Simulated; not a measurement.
# How the lattice of MgRh takes up heat

MgRh, cubic, space group Pm3̄m (No. 221), a = 3.082 Å. The phonons behind the curve were computed with PBEsol by density-functional perturbation theory on 4 × 4 × 4 wavevectors (a plane-wave cutoff of 420 eV and 12 × 12 × 12 k-points), at the computed lattice constants.

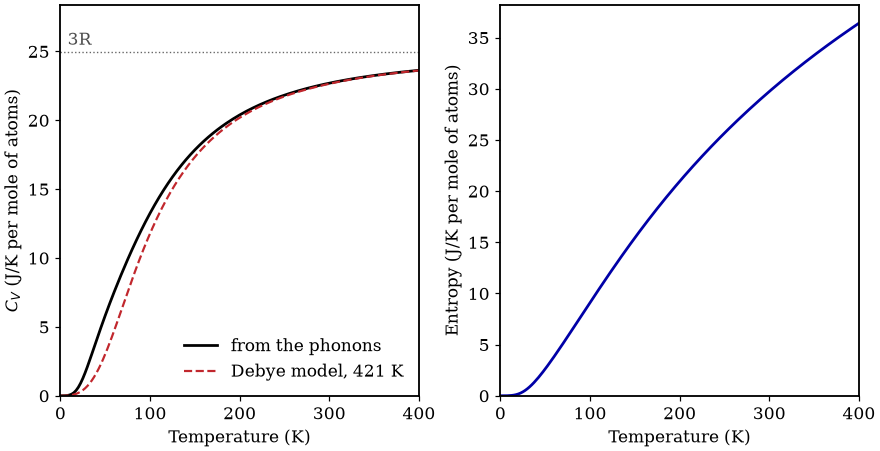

At 300 K the heat capacity is 22.7 J/K per mole of atoms, 91 % of the classical 3R = 24.9. Half of 3R is reached at 94 K and 90 % at 283 K. The highest phonon frequency is 338 cm⁻¹, which corresponds to 486 K: far below that temperature the stiffest modes are hardly excited. The dashed line is a Debye model with 421 K, taken from the second moment of the spectrum. It departs most near 55 K, where it is 2.9 J/K lower than the sum over the computed modes. The vibrational entropy at 300 K is 29.7 J/K per mole of atoms. All of this is harmonic, at constant volume.

The run (DFPT phonons, PBEsol, MgRh, 2 atoms, k-mesh 12×12×12, cutoff 420 eV, q-mesh 4×4×4) took 4.6 min on 4 threads of Intel Xeon Platinum 8488C (Sapphire Rapids), shared host.
